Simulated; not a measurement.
# ReP4: a trial structure relaxed, part 2 of 2

Where does ReP4 go from the start given, structure listed in a database for this formula (Pbca, No. 61)?

DFT PBE, scalar-relativistic, plane waves, PAW. The steps go on from the part before.

### 3 Relaxing cell and atoms

input.yaml reads:

```yaml
crystal:
  lattice:
    - [6.2469816, 0.0, 0.0]
    - [0.0, 9.25831724, 0.0]
    - [0.0, 0.0, 10.86914502]
  atoms:
    - { symbol: Re, position: [0.62223766, 0.10953145, 0.42400362] }
    - { symbol: Re, position: [0.12223766, 0.39046855, 0.57599638] }
    - { symbol: Re, position: [0.37776234, 0.60953145, 0.07599638] }
    - { symbol: Re, position: [0.87776234, 0.89046855, 0.92400362] }
    - { symbol: Re, position: [0.37776234, 0.89046855, 0.57599638] }
    - { symbol: Re, position: [0.87776234, 0.60953145, 0.42400362] }
    - { symbol: Re, position: [0.62223766, 0.39046855, 0.92400362] }
    - { symbol: Re, position: [0.12223766, 0.10953145, 0.07599638] }
    - { symbol: P, position: [0.00143112, 0.20852447, 0.43020173] }
    - { symbol: P, position: [0.50143112, 0.29147553, 0.56979827] }
    - { symbol: P, position: [0.99856888, 0.70852447, 0.06979827] }
    - { symbol: P, position: [0.49856888, 0.79147553, 0.93020173] }
    - { symbol: P, position: [0.99856888, 0.79147553, 0.56979827] }
    - { symbol: P, position: [0.49856888, 0.70852447, 0.43020173] }
    - { symbol: P, position: [0.00143112, 0.29147553, 0.93020173] }
    - { symbol: P, position: [0.50143112, 0.20852447, 0.06979827] }
    - { symbol: P, position: [0.06207163, 0.28326406, 0.23595991] }
    - { symbol: P, position: [0.56207163, 0.21673594, 0.76404009] }
    - { symbol: P, position: [0.93792837, 0.78326406, 0.26404009] }
    - { symbol: P, position: [0.43792837, 0.71673594, 0.73595991] }
    - { symbol: P, position: [0.93792837, 0.71673594, 0.76404009] }
    - { symbol: P, position: [0.43792837, 0.78326406, 0.23595991] }
    - { symbol: P, position: [0.06207163, 0.21673594, 0.73595991] }
    - { symbol: P, position: [0.56207163, 0.28326406, 0.26404009] }
    - { symbol: P, position: [0.18843528, 0.94734515, 0.23862022] }
    - { symbol: P, position: [0.68843528, 0.55265485, 0.76137978] }
    - { symbol: P, position: [0.81156472, 0.44734515, 0.26137978] }
    - { symbol: P, position: [0.31156472, 0.05265485, 0.73862022] }
    - { symbol: P, position: [0.81156472, 0.05265485, 0.76137978] }
    - { symbol: P, position: [0.31156472, 0.44734515, 0.23862022] }
    - { symbol: P, position: [0.18843528, 0.55265485, 0.73862022] }
    - { symbol: P, position: [0.68843528, 0.94734515, 0.26137978] }
    - { symbol: P, position: [0.75632426, 0.04347318, 0.0815482] }
    - { symbol: P, position: [0.25632426, 0.45652682, 0.9184518] }
    - { symbol: P, position: [0.24367574, 0.54347318, 0.4184518] }
    - { symbol: P, position: [0.74367574, 0.95652682, 0.5815482] }
    - { symbol: P, position: [0.24367574, 0.95652682, 0.9184518] }
    - { symbol: P, position: [0.74367574, 0.54347318, 0.0815482] }
    - { symbol: P, position: [0.75632426, 0.45652682, 0.5815482] }
    - { symbol: P, position: [0.25632426, 0.04347318, 0.4184518] }
basis:
  ecutwfc: 420
kpoints:
  mp_grid: { grid: [6, 4, 4] }
hamiltonian:
  xc: pbe
scf:
  occupations: { method: gaussian, width: 0.02 }
output:
  forces: true
  stress: true
  eigenvalues: true
relax:
  adjacent_minimum: "off"
  f_tol: 0.01
  max_steps: 80
  cell: { stress_tol: 0.05 }
```

Run with:

```bash
$ dft run input.yaml --threads 4 --pin off --max-ram 10240MiB --backend cpu --events-out ev --progress --plain --runs-dir out
```

Log:

```text
Warning: RAYON_NUM_THREADS=4 ignored (pool sized by the plan → 4); use --threads N
Engine: dft, x86_64-unknown-linux-gnu
Pseudopotentials: kind: paw
Pseudopotential: Re, paw, valence charge 15, recommended cutoff 420 eV (normal), Re.paw
Pseudopotential: P, paw, valence charge 5, recommended cutoff 420 eV (normal), P.paw
Functional definition: PBE
  parameter kappa = 0.804
  parameter beta = 0.06672455060314922
  exchange = pbe_x(kappa = kappa, mu = beta*pi^2/3)
  correlation = pbe_c(beta = beta)
Crystal: 40 atoms, lattice volume = 628.634 Å³
Basis set: ecut = 420 eV, 12291 PW (Γ), exchange–correlation on 90×128×150 points (8 copies of the dense FFT grid, shifted against one another)
Bands: 180, of which v1, the nominal top of the filled ones, is band 140 counted from 1 (139 counted from 0)
Symmetry: 8 space group operations
Space group: Pbca (ITA 61), of the structure as read, at distance tolerance 8.6e-5 Å
k-points: 36 of 96
Non-local potential: Re, projectors of the file, l = 0: 3, l = 1: 2, l = 2: 2, l = 3: 1
Non-local potential: P, projectors of the file, l = 0: 2, l = 1: 2, l = 2: 2
PAW form: soft (Blöchl's): semilocal exchange-correlation on the pseudo side does not see the compensation charge
PAW one-centre angular grid: Re, 590 points (default); XC on 64 Gauss nodes
PAW one-centre angular grid: P, 110 points (default); XC on 64 Gauss nodes
Initial density: superposition of atomic densities (neutral atoms: chi_scale 0, normalization atom), corrected by the library's trained network
Initial wavefunctions: pseudopotential atomic-orbital guess
Functional: x = pbe(κ = 0.804, μ = 0.2195149727645171), c = pbe(β = 0.06672455060314922)
SCF iter   1: F=—  HF=-111140.090272 eV  |F-HF|=—  |Δ(HF+E_count)|=         —  Δρ=7.47e-3  dr2=4.11e-1  ethr=1.77e-3  ⟨swp⟩=7.9  Hψ=30654  notcnv=0  defer=233
preconditioner: auto → Resta (q_TF=auto, 2.384 Å⁻¹)  ε∞=7.4  [insulator: Δε(μ)=0.808 eV  Ē_g=8.616 eV  σ=0.020 eV  W_gap=1.00  n_scr=142 (ndim 8)  ℏωp=21.8 eV  f_vac=0.000  D(μ)=0.00/eV (n_scr^D=0)  ε∞_Penn≈7.4]
SCF iter   2: F=—  HF=-111140.039495 eV  |F-HF|=—  |Δ(HF+E_count)|=   5.08e-2  Δρ=3.71e-3  dr2=7.95e-2  ethr=1.47e-4  ⟨swp⟩=2.0  Hψ=7799  notcnv=0  defer=1265
SCF iter   3: F=—  HF=-111140.031686 eV  |F-HF|=—  |Δ(HF+E_count)|=   7.81e-3  Δρ=5.85e-4  dr2=1.54e-3  ethr=2.84e-5  ⟨swp⟩=2.1  Hψ=8050  notcnv=0  defer=1266
SCF iter   4: F=—  HF=-111140.032036 eV  |F-HF|=—  |Δ(HF+E_count)|=   3.50e-4  Δρ=1.05e-4  dr2=7.11e-5  ethr=5.51e-7  ⟨swp⟩=2.1  Hψ=8980  notcnv=0  defer=1266
SCF iter   5: F=—  HF=-111140.031967 eV  |F-HF|=—  |Δ(HF+E_count)|=   6.85e-5  Δρ=3.02e-5  dr2=7.67e-6  ethr=2.54e-8  ⟨swp⟩=2.1  Hψ=9033  notcnv=0  defer=1266
SCF iter   6: F=—  HF=-111140.031969 eV  |F-HF|=—  |Δ(HF+E_count)|=   1.88e-6  Δρ=6.06e-6  dr2=3.02e-7  ethr=2.74e-9  ⟨swp⟩=2.0  Hψ=8147  notcnv=0  defer=1266
SCF iter   7: F=-111140.031969 eV  HF=-111140.031969 eV  |F-HF|=4.80e-9  |Δ(HF+E_count)|=   1.52e-7  Δρ=1.22e-6  dr2=1.05e-8  ethr=3.57e-11  ⟨swp⟩=13.8  Hψ=34994  notcnv=0
SCF 1 converged in 7 iterations: F = -111140.031969 eV  dr2 = 1.05e-8
relax step   1: F+E_penalty+E_count = -111140.03196917 eV  Δ(F+E_penalty+E_count) = +0.000e0 eV  max|allowed force component| = 2.742e-1 eV/Å  Δτ_max = 0.0000 Å  P = +2.523 GPa  Ω = 628.634 Å³  (7 SCF iters, dr2 threshold 1.00e-7 eV, accepted)
[... from here on, the SCF cycles and remarks between the steps are left out ...]
relax step   2: F+E_penalty+E_count = -111140.12188394 eV  Δ(F+E_penalty+E_count) = -8.991e-2 eV  max|allowed force component| = 1.330e-1 eV/Å  Δτ_max = 0.0197 Å  P = +0.342 GPa  Ω = 635.682 Å³  energy of the carried Pulay correction = -2.321e-3 eV  (6 SCF iters, dr2 threshold 4.00e-6 eV, accepted)
relax step   3: F+E_penalty+E_count = -111140.14048516 eV  Δ(F+E_penalty+E_count) = -1.860e-2 eV  max|allowed force component| = 5.495e-2 eV/Å  Δτ_max = 0.0106 Å  P = -0.187 GPa  Ω = 637.902 Å³  energy of the carried Pulay correction = -3.047e-3 eV  (6 SCF iters, dr2 threshold 1.11e-6 eV, accepted)
relax step   4: F+E_penalty+E_count = -111140.14340732 eV  Δ(F+E_penalty+E_count) = -2.922e-3 eV  max|allowed force component| = 1.203e-2 eV/Å  Δτ_max = 0.0039 Å  P = -0.001 GPa  Ω = 637.151 Å³  energy of the carried Pulay correction = -2.802e-3 eV  (6 SCF iters, dr2 threshold 2.12e-7 eV, accepted)
relax step   5: F+E_penalty+E_count = -111140.14337883 eV  Δ(F+E_penalty+E_count) = +2.849e-5 eV  max|allowed force component| = 1.577e-2 eV/Å  Δτ_max = 0.0025 Å  P = -0.011 GPa  Ω = 637.205 Å³  energy of the carried Pulay correction = -2.819e-3 eV  (6 SCF iters, dr2 threshold 9.05e-9 eV, rejected (line search))
relax step   6: F+E_penalty+E_count = -111140.14353531 eV  Δ(F+E_penalty+E_count) = -1.280e-4 eV  max|allowed force component| = 1.286e-3 eV/Å  Δτ_max = 0.0012 Å  P = -0.001 GPa  Ω = 637.153 Å³  energy of the carried Pulay correction = -2.802e-3 eV  (6 SCF iters, accepted)
relax step   7: F+E_penalty+E_count = -111140.14639910 eV  Δ(F+E_penalty+E_count) = -2.864e-3 eV  max|allowed force component| = 1.283e-3 eV/Å  Δτ_max = 0.0000 Å  P = +0.003 GPa  Ω = 637.153 Å³  stress off target by 6.03e-3 GPa  SCF on the basis re-selected at this cell (its energy is not comparable with the rows above)  (8 SCF iters)
basis re-selected at this cell: Δ(F+E_penalty+E_count) = -2.864e-3 eV, ΔP = +0.004 GPa vs the last step (what re-selecting the basis moved, of the pressure what is left beyond the Pulay correction that the steps carried, after the strain that the cell walked since its last selection, with what the two solves' SCF thresholds leave and, on support functions, any second-order correction that the steps lacked; it is no measure of the basis error at this ecutwfc). This SCF's stress stands 6.03e-3 GPa from its target on what of the cell is left free (relax.cell.stress_tol is 5.00e-2 GPa) and its largest allowed force component is 1.28e-3 eV/Å (relax.f_tol is 1.00e-2 eV/Å): within both
SCF converged after 8 iterations
Free energy (F): -111140.146399 eV
Harris-Foulkes:  -111140.146399 eV  (|F-HF|=5.82e-11)
Internal energy: -111140.146399 eV  (E = F + TS)
E sigma→0 (E₀):  -111140.146399 eV
Fermi energy:    12.491927 eV
--- Per-component energies (eV) ---
  E_band       = -1174.684771
  E_kinetic    = 6640.000555
  E_local      = -14040.253558  (includes V_loc(G=0)·N_el)
  E_nonlocal   = 1460.023916
  E_hartree    = 5282.261089
  E_xc         = -5225.027641
  E_vxc        = -4413.153687  (∫ρ·V_xc dr)
  E_paw        = -87490.374919  (= ΣΔE_a)
  E_vpaw       = -1385.823673  (= ΣTr[D̂ρ^β])
  E_aug_tail   = -0.000502  (compensation charges beyond the density's cutoff)
  E_ewald      = -17766.775339
  E_smearing   = -0.000000  (= −TS)
  E_closure    = 0.000000  (closes the sum)
  Σ components = -111140.146399   (vs F -111140.146399, Δ=0.00e0)
--- Forces (eV/Å), atoms counted from 1 ---
  atom   1  Re    -0.00002504     0.00086593     0.00036366
  atom   2  Re    -0.00002504    -0.00086593    -0.00036366
  atom   3  Re     0.00002504     0.00086593    -0.00036366
  atom   4  Re     0.00002504    -0.00086593     0.00036366
  atom   5  Re     0.00002504    -0.00086593    -0.00036366
  atom   6  Re     0.00002504     0.00086593     0.00036366
  atom   7  Re    -0.00002504    -0.00086593     0.00036366
  atom   8  Re    -0.00002504     0.00086593    -0.00036366
  atom   9  P     -0.00021999     0.00045308     0.00128314
  atom  10  P     -0.00021999    -0.00045308    -0.00128314
  atom  11  P      0.00021999     0.00045308    -0.00128314
  atom  12  P      0.00021999    -0.00045308     0.00128314
  atom  13  P      0.00021999    -0.00045308    -0.00128314
  atom  14  P      0.00021999     0.00045308     0.00128314
  atom  15  P     -0.00021999    -0.00045308     0.00128314
  atom  16  P     -0.00021999     0.00045308    -0.00128314
  atom  17  P      0.00034276    -0.00019325    -0.00014813
  atom  18  P      0.00034276     0.00019325     0.00014813
  atom  19  P     -0.00034276    -0.00019325     0.00014813
  atom  20  P     -0.00034276     0.00019325    -0.00014813
  atom  21  P     -0.00034276     0.00019325     0.00014813
  atom  22  P     -0.00034276    -0.00019325    -0.00014813
  atom  23  P      0.00034276     0.00019325    -0.00014813
  atom  24  P      0.00034276    -0.00019325     0.00014813
  atom  25  P     -0.00083281    -0.00048662     0.00071998
  atom  26  P     -0.00083281     0.00048662    -0.00071998
  atom  27  P      0.00083281    -0.00048662    -0.00071998
  atom  28  P      0.00083281     0.00048662     0.00071998
  atom  29  P      0.00083281     0.00048662    -0.00071998
  atom  30  P      0.00083281    -0.00048662     0.00071998
  atom  31  P     -0.00083281     0.00048662     0.00071998
  atom  32  P     -0.00083281    -0.00048662    -0.00071998
  atom  33  P      0.00044292    -0.00040301    -0.00008131
  atom  34  P      0.00044292     0.00040301     0.00008131
  atom  35  P     -0.00044292    -0.00040301     0.00008131
  atom  36  P     -0.00044292     0.00040301    -0.00008131
  atom  37  P     -0.00044292     0.00040301     0.00008131
  atom  38  P     -0.00044292    -0.00040301    -0.00008131
  atom  39  P      0.00044292     0.00040301    -0.00008131
  atom  40  P      0.00044292    -0.00040301     0.00008131
  max |Σ_I F_I| component: 1.08e-17 eV/Å
--- Stress (GPa, compression-positive) ---
        0.006027       0.000000       0.000000
        0.000000       0.000048       0.000000
        0.000000       0.000000       0.003817
  P = ⅓ Tr σ = 0.0033 GPa (0.033 kbar)
--- Band table (eV; the first three rows and the last of 36) ---
  k-point 0: bands = ["-67.4508", "-67.4508", "-67.4508", "-67.4508", "-67.4453", "-67.4453", "-67.4453", "-67.4453", "-29.6172", "-29.6171", "-29.6167", "-29.6165", "-29.5090", "-29.5089", "-29.5088", "-29.5087", "-29.4374", "-29.4373", "-29.4362", "-29.4360", "-29.4277", "-29.4275", "-29.4262", "-29.4261", "-29.2935", "-29.2934", "-29.2919", "-29.2917", "-29.2806", "-29.2804", "-29.2795", "-29.2794", "-3.7344", "-3.3343", "-2.8195", "-2.8128", "-1.7346", "-1.4198", "-1.3696", "-1.3116", "-1.2769", "-1.2305", "-0.1798", "-0.0678", "0.0106", "0.0137", "0.0553", "0.3633", "0.4869", "0.9235", "0.9311", "1.3628", "1.4777", "1.7236", "2.1384", "2.1827", "2.6735", "2.6969", "2.8542", "3.0132", "3.0783", "3.1849", "4.2656", "4.2989", "4.6342", "4.7175", "5.0467", "5.1893", "5.2555", "5.4992", "5.6566", "5.7266", "5.8920", "6.1618", "6.1916", "6.2770", "6.3608", "6.4135", "6.4551", "6.6151", "6.6183", "6.8016", "7.0371", "7.0408", "7.1100", "7.1868", "7.2190", "7.4943", "7.5073", "7.5207", "7.6510", "7.6601", "7.6911", "7.9664", "8.0426", "8.0960", "8.1533", "8.1870", "8.2532", "8.2714", "8.3152", "8.3595", "8.5532", "8.6543", "8.7432", "8.7819", "8.9035", "9.0571", "9.0752", "9.1142", "9.1230", "9.1937", "9.2739", "9.4346", "9.4441", "9.5254", "9.5697", "9.6001", "9.6302", "9.7125", "9.8856", "9.9098", "9.9658", "10.0793", "10.2296", "10.4597", "10.5330", "10.5573", "10.6695", "10.8636", "10.9942", "11.1658", "11.2390", "11.2860", "11.2931", "11.3372", "11.4261", "11.4279", "11.8871", "12.1149", "12.9380", "13.1322", "13.2005", "13.2883", "13.2886", "13.4933", "13.5056", "13.7178", "13.8072", "13.8205", "13.8831", "13.8982", "13.9995", "14.0560", "14.1741", "14.1742", "14.1864", "14.2663", "14.5147", "14.6112", "14.6741", "14.7044", "14.7425", "14.7995", "14.8179", "14.9245", "15.0935", "15.1002", "15.1505", "15.2231", "15.2954", "15.3734", "15.4106", "15.4214", "15.5152", "15.6969", "15.8187", "16.0573", "16.1033", "16.2160"]
[... 3 lines left out ...]
--- Relaxed structure (6 steps of the walk, 5 accepted, 1 SCFs on fresh bases) ---
  F+E_penalty+E_count = -111140.14639910 eV   max|allowed force component| = 1.283e-3 eV/Å   (the final SCF, on the basis selected at the relaxed cell)
  cell:  # Å, volume = 637.1533 Å³
    - [6.2698696519829875, 0.0, 0.0]
    - [0.0, 9.294419932707644, 0.0]
    - [0.0, 0.0, 10.933598700432931]
  atoms:
    - { symbol: Re, position: [0.6217978527541828, 0.10960585076693762, 0.4245735007499537] }
    - { symbol: Re, position: [0.12179785275418271, 0.3903941492330624, 0.5754264992500462] }
    - { symbol: Re, position: [0.37820214724581724, 0.6096058507669376, 0.07542649925004637] }
    - { symbol: Re, position: [0.8782021472458174, 0.8903941492330626, 0.9245735007499536] }
    - { symbol: Re, position: [0.37820214724581724, 0.8903941492330626, 0.5754264992500462] }
    - { symbol: Re, position: [0.8782021472458174, 0.6096058507669376, 0.4245735007499537] }
    - { symbol: Re, position: [0.6217978527541828, 0.3903941492330624, 0.9245735007499536] }
    - { symbol: Re, position: [0.12179785275418271, 0.10960585076693762, 0.07542649925004637] }
    - { symbol: P, position: [-0.0016648165643849385, 0.2092513884124602, 0.43094218940078] }
    - { symbol: P, position: [0.4983351834356151, 0.2907486115875398, 0.56905781059922] }
    - { symbol: P, position: [1.0016648165643849, 0.7092513884124602, 0.06905781059921998] }
    - { symbol: P, position: [0.5016648165643849, 0.79074861158754, 0.9309421894007799] }
    - { symbol: P, position: [1.0016648165643849, 0.79074861158754, 0.56905781059922] }
    - { symbol: P, position: [0.5016648165643849, 0.7092513884124602, 0.43094218940078] }
    - { symbol: P, position: [-0.0016648165643849387, 0.2907486115875398, 0.9309421894007799] }
    - { symbol: P, position: [0.4983351834356151, 0.2092513884124602, 0.06905781059921998] }
    - { symbol: P, position: [0.06209288050554553, 0.2821869447847956, 0.23574753043642752] }
    - { symbol: P, position: [0.5620928805055455, 0.21781305521520442, 0.7642524695635724] }
    - { symbol: P, position: [0.9379071194944544, 0.7821869447847956, 0.26425246956357246] }
    - { symbol: P, position: [0.43790711949445443, 0.7178130552152044, 0.7357475304364274] }
    - { symbol: P, position: [0.9379071194944544, 0.7178130552152044, 0.7642524695635724] }
    - { symbol: P, position: [0.43790711949445443, 0.7821869447847956, 0.23574753043642752] }
    - { symbol: P, position: [0.06209288050554553, 0.21781305521520442, 0.7357475304364274] }
    - { symbol: P, position: [0.5620928805055455, 0.2821869447847956, 0.26425246956357246] }
    - { symbol: P, position: [0.1879431417625388, 0.9478213747747313, 0.23796076440700306] }
    - { symbol: P, position: [0.6879431417625388, 0.5521786252252686, 0.762039235592997] }
    - { symbol: P, position: [0.8120568582374611, 0.44782137477473155, 0.26203923559299686] }
    - { symbol: P, position: [0.3120568582374612, 0.0521786252252686, 0.7379607644070028] }
    - { symbol: P, position: [0.8120568582374611, 0.0521786252252686, 0.762039235592997] }
    - { symbol: P, position: [0.3120568582374612, 0.44782137477473155, 0.23796076440700306] }
    - { symbol: P, position: [0.1879431417625388, 0.5521786252252686, 0.7379607644070028] }
    - { symbol: P, position: [0.6879431417625388, 0.9478213747747313, 0.26203923559299686] }
    - { symbol: P, position: [0.7553705378446103, 0.04377527799454833, 0.08142307066625075] }
    - { symbol: P, position: [0.25537053784461033, 0.4562247220054518, 0.9185769293337495] }
    - { symbol: P, position: [0.24462946215538972, 0.5437752779945483, 0.4185769293337492] }
    - { symbol: P, position: [0.7446294621553896, 0.9562247220054516, 0.5814230706662507] }
    - { symbol: P, position: [0.24462946215538972, 0.9562247220054516, 0.9185769293337495] }
    - { symbol: P, position: [0.7446294621553896, 0.5437752779945483, 0.08142307066625075] }
    - { symbol: P, position: [0.7553705378446103, 0.4562247220054518, 0.5814230706662507] }
    - { symbol: P, position: [0.25537053784461033, 0.04377527799454833, 0.4185769293337492] }
```

It took 7.6 min on 4 threads of Intel Xeon 6975P-C (Granite Rapids), shared host; peak memory 4.5 GiB.

Step by step:

```csv
step,E - E(step 1) (eV/cell),largest force component (eV/Å),pressure (GPa),volume (Å³)
1,0.0000,0.2742,2.52,628.63
2,-0.0899,0.1330,0.34,635.68
3,-0.1085,0.0549,-0.19,637.90
4,-0.1114,0.0120,0.00,637.15
5,-0.1114,0.0158,-0.01,637.21
6,-0.1116,0.0013,0.00,637.15
7,-0.1144,0.0013,0.00,637.15
```

Step 1 is the start. Step 7 repeats the geometry before it on a plane-wave basis chosen anew for that cell, so its energy need not be comparable with the rows above. Step 5 was tried and not accepted.

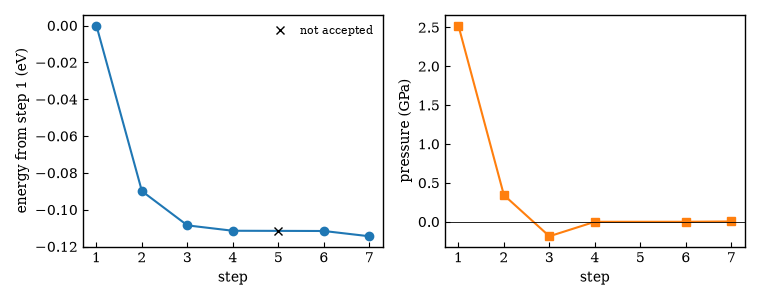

Energy and pressure along the relaxation.

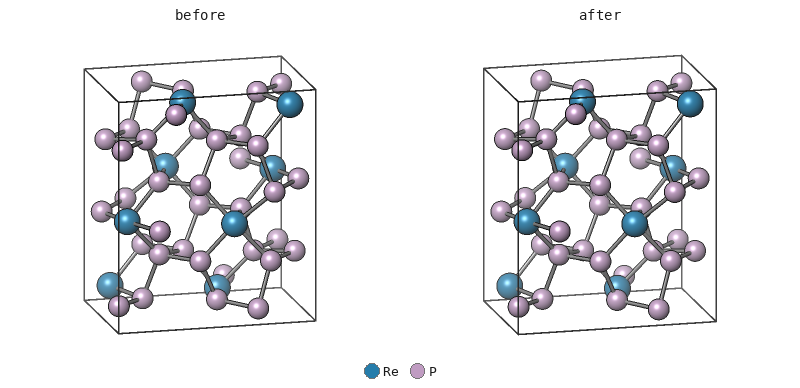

The structure before (left) and after (right) the relaxation, drawn at the same scale. The change is too small to see at this scale.

|  | before | after | change |
| --- | --- | --- | --- |
| a (Å) | 6.247 | 6.270 | +0.4 % |
| b (Å) | 9.258 | 9.294 | +0.4 % |
| c (Å) | 10.869 | 10.934 | +0.6 % |
| volume (Å³/atom) | 15.72 | 15.93 | +1.4 % |
| shortest distance (Å) | 2.177 | 2.197 | +0.9 % |
| space group (0.01 Å) | Pbca | Pbca | same |

The run keeps the 8 symmetry operations of the start, so it could not have lowered the symmetry.

### 4 Results

This closing draws on all 2 parts. Changes of volume or cell count from the first structure of part 1.

Formation energies count from the elements, computed with the same settings in runs not shown here.

| quantity | value |
| --- | --- |
| cell | a = 6.270 Å, b = 9.294 Å, c = 10.934 Å, α = 90.00°, β = 90.00°, γ = 90.00° |
| space group | Pbca (No. 61) |
| volume | 15.93 Å³/atom |
| gap on the mesh | 0.74 eV |
| formation energy from the elements | -0.349 eV/atom |

**Reading.** The space group stayed Pbca, and from the first guess the volume went from 15.72 to 15.93 Å³/atom. With -0.35 eV/atom it lies under the elements, which doesn't yet make it stable against other compounds of them. These runs have no spin-orbit coupling; with Re it would split and shift bands.
